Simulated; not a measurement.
# HfPdSe2: one candidate of a structure search, part 3 of 3

The task: take a trial cell of HfPdSe2 to zero force and stress.

DFT PBE, scalar-relativistic, plane waves, PAW. The steps go on from the part before.

## (5) Spin check on a coarse mesh

Input file input.yaml:

```yaml
crystal:
  lattice:
    - [3.8337466663, 0.0, 0.0]
    - [0.0, 3.8337466663, 0.0]
    - [0.0, 0.0, 5.4009387424]
  atoms:
    - { symbol: Hf, position: [0.0, 0.0, 0.0] }
    - { symbol: Pd, position: [0.5, 0.5, 0.5], spin: 1.0 }
    - { symbol: Se, position: [0.0, 0.0, 0.5] }
    - { symbol: Se, position: [0.5, 0.5, 0.0] }
basis:
  ecutwfc: 420
kpoints:
  mp_grid: { grid: [4, 4, 4] }
hamiltonian:
  xc: pbe
scf:
  occupations: { method: gaussian, width: 0.1 }
  lower_state_search: "off"
output:
  forces: true
  stress: true
  eigenvalues: true
  populations: true
magnetization:
  spin_polarized: true
```

The run is started by

```console
dft run input.yaml --threads 1 --pin off --max-ram 2560MiB --backend cpu --events-out ev --progress --plain --runs-dir out
```

Log, cut to the lines that bear on the results:

```text
[...]
SCF converged after 16 iterations
Magnetization: -0.0000 μB (38.0000 up, 38.0000 down)
Absolute magnetization: 0.0000 μB (∫|ρ↑−ρ↓|, with the PAW one-centre terms)
Spin contamination: 0.0000 ħ² per cell (⟨S²⟩ above its minimum at these occupations)
[...]
        0.060366       0.000000       0.000000
        0.000000       0.060366       0.000000
        0.000000       0.000000       0.026923
  P = ⅓ Tr σ = 0.0492 GPa (0.492 kbar)
--- Band table (eV; the first three rows and the last of 36) ---
[...]
--- Löwdin populations: 4 sites ---
  site symbol       q [e]    m [muB]
     0     Hf     25.5213    -0.0000
     1     Pd     17.3591     0.0000
     2     Se     16.5751     0.0000
     3     Se     16.2295     0.0000
  spilling = 0.004143 (of n_electrons = 76.000000)
```

Run time: 18 s. Hardware: 1 thread of Intel Xeon at 2.70GHz, shared host; peak memory 0.46 GiB.

By site:

| atom | Löwdin electrons |
| --- | --- |
| Hf1 | 25.52 |
| Pd2 | 17.36 |
| Se3 | 16.58 |
| Se4 | 16.23 |

The Löwdin counts miss 0.31 of the 76 electrons, which the atomic orbitals do not span, so they are no charges.

The same cell is solved with trial moments on Pd. The largest site moment that stays is 0.00 μB and the cell's total 0.00 μB. The workflow keeps spin only above 0.25 μB on a site, so the next run goes without spin.

## (6) Relaxation on the finer mesh

The end of the coarse run is made exact in the group found at a tolerance of 0.06 Å and reduced to its primitive cell.

Input file input.yaml:

```yaml
crystal:
  lattice:
    - [3.8337466663, 0.0, 0.0]
    - [0.0, 3.8337466663, 0.0]
    - [0.0, 0.0, 5.4009387424]
  atoms:
    - { symbol: Hf, position: [0.0, 0.0, 0.0] }
    - { symbol: Pd, position: [0.5, 0.5, 0.5] }
    - { symbol: Se, position: [0.0, 0.0, 0.5] }
    - { symbol: Se, position: [0.5, 0.5, 0.0] }
basis:
  ecutwfc: 420
kpoints:
  mp_grid: { grid: [12, 12, 10] }
hamiltonian:
  xc: pbe
scf:
  occupations: { method: gaussian, width: 0.1 }
output:
  forces: true
  stress: true
  eigenvalues: true
  write_density: true
  write_potential: true
  elf: true
  volumetric_format: npy
relax:
  adjacent_minimum: "off"
  f_tol: 0.01
  max_steps: 80
  cell: { stress_tol: 0.05 }
```

The run is started by

```console
dft run input.yaml --threads 1 --pin off --max-ram 2560MiB --backend cpu --events-out ev --progress --plain --runs-dir out
```

Log, cut to the lines that bear on the results:

```text
Warning: RAYON_NUM_THREADS=1 ignored (pool sized by the plan → 1); use --threads N
[...]
[... 5 set-up lines as earlier in the session ...]
[...]
Crystal: 4 atoms, lattice volume = 79.381 Å³
[...]
  cell:  # Å, volume = 79.6034 Å³
    - [3.8552399977570526, 1.503257082227124e-34, 0.0]
    - [1.503257082227124e-34, 3.8552399977570526, 0.0]
    - [0.0, 0.0, 5.355855133392922]
  atoms:
    - { symbol: Hf, position: [-9.903749735295826e-37, -3.372794027500127e-38, 0.0] }
    - { symbol: Pd, position: [0.5, 0.5, 0.5000000000000001] }
    - { symbol: Se, position: [1.4748308429341464e-36, 1.2571323193409564e-37, 0.5000000000000001] }
    - { symbol: Se, position: [0.5, 0.5, 0.0] }
```

Run time: 4.2 min. Hardware: 1 thread of Intel Xeon at 2.70GHz, shared host; peak memory 0.75 GiB.

Relaxation path:

| step | E - E(step 1) (eV/cell) | largest force component (eV/Å) | pressure (GPa) | volume (Å³) |
| --- | --- | --- | --- | --- |
| 1 | 0.0000 | 0.0000 | 0.17 | 79.38 |
| 2 | -0.0054 | 0.0000 | -0.07 | 79.66 |
| 3 | -0.0055 | 0.0000 | 0.06 | 79.56 |
| 4 | -0.0055 | 0.0000 | 0.00 | 79.60 |
| 5 | -0.0055 | 0.0000 | 0.00 | 79.60 |

Step 1 is the start. Step 5 repeats the geometry before it on a plane-wave basis chosen anew for that cell, so its energy need not be comparable with the rows above.

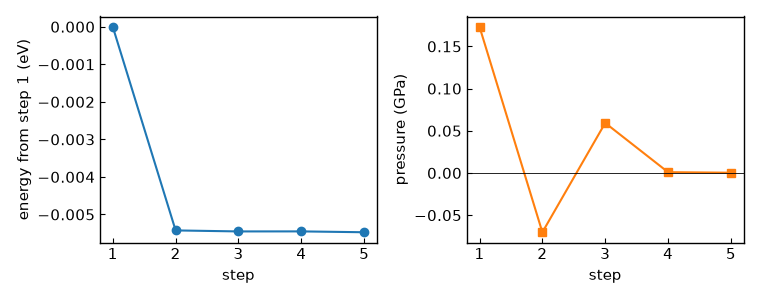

Energy and pressure along the relaxation.

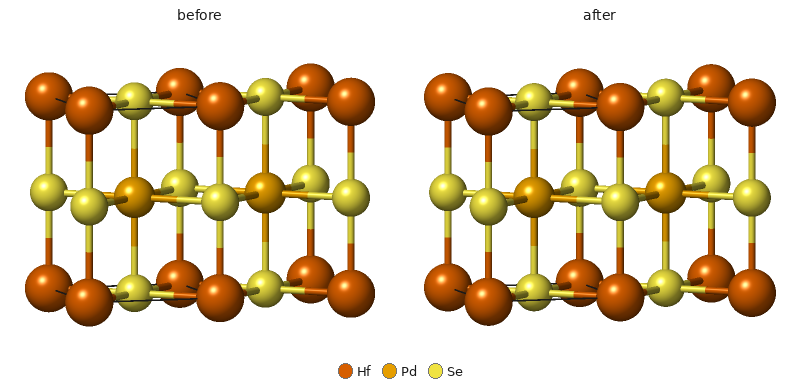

Before and after, at one scale. The change is too small to see at this scale.

|  | before | after | change |
| --- | --- | --- | --- |
| a (Å) | 3.834 | 3.855 | +0.6 % |
| b (Å) | 3.834 | 3.855 | +0.6 % |
| c (Å) | 5.401 | 5.356 | -0.8 % |
| volume (Å³/atom) | 19.85 | 19.90 | +0.3 % |
| shortest distance (Å) | 2.700 | 2.678 | -0.8 % |
| space group (0.01 Å) | P4/mmm | P4/mmm | same |

Forces and stress were held to the start's 16 operations: a distortion of lower symmetry was not tested.

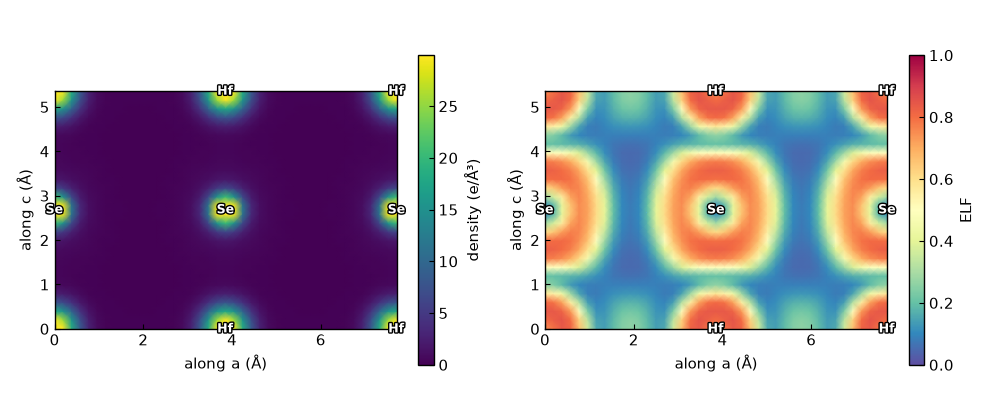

Density (left) and ELF (right) in a lattice plane of the grid's cell (edges 3.86 and 5.36 Å, at 0.000 of the third edge), which holds Hf and Se. Only atoms in the plane are labelled; the density scale stops at 29.92 e/Å³. Both are smooth fields of the valence electrons: close to the nuclei they are not physical.

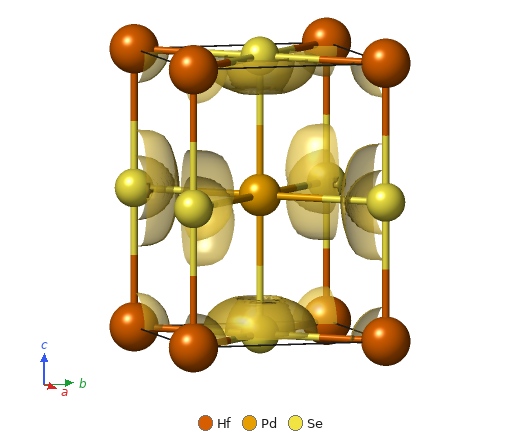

Surface of ELF = 0.75, drawn in one cell.

The highest ELF values outside the cores: 0.83 on the Se–Hf line, 0.9 Å from Se; 0.81 in the shell around Se, 0.8 Å from Se.

## (7) Outcome

The summary covers parts 1 to 3. Changes of volume or cell count from the first structure of part 1.

```
                              quantity                                                                      value
symmetry at the end (tolerance 0.05 Å)                                               space group P4/mmm (No. 123)
                     conventional cell  a = 3.855 Å, b = 3.855 Å, c = 5.356 Å, α = 90.00°, β = 90.00°, γ = 90.00°
                                volume                                                              19.90 Å³/atom
              energy over the elements                                                              -0.60 eV/atom
                       gap on the mesh                                                               none (metal)
```

In words: The space group P4/mmm (No. 123) is kept, and the volume per atom grows by 6.6 % from the first guess. It lies below the elements, which doesn't yet make it stable: competing phases were not computed in this session. No finished test with a distortion of lower symmetry is shown, so the end may be a saddle point. Spin-orbit coupling is left out for Hf. Other magnetic orders were not searched.
